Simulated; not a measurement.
# Structure of BaCo₂As₂

BaCo₂As₂ (space group I4/mmm, No. 139), with a = 4.028 Å and c = 12.639 Å. Cell and atoms were relaxed with RPBE.

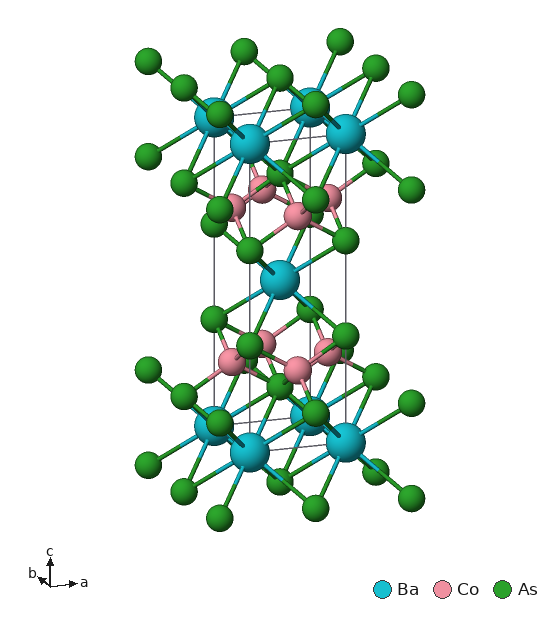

The frame is the conventional cell. Atoms beyond the cell are drawn where they complete the neighbours of those inside.

Around each Ba lie eight As, at the corners of a cube, 3.45 Å away. Each Co has four As neighbours, 2.35 Å away, at the corners of a distorted tetrahedron. The BaAs₈ cubes share faces and edges with one another. The CoAs₄ tetrahedra share edges and corners with one another. Each As is bound to four Ba and four Co. The bonds link all atoms into one three-dimensional net.

The conventional cell holds 2 formula units in 205.0 Å³, which makes a density of 6.56 g/cm³.

Run time: 61 s on 8 threads of Arm Neoverse V2, shared host (cell relaxation, RPBE, spin-polarised, BaCo2As2, 5 atoms, k-mesh 10×10×10, cutoff 420 eV).
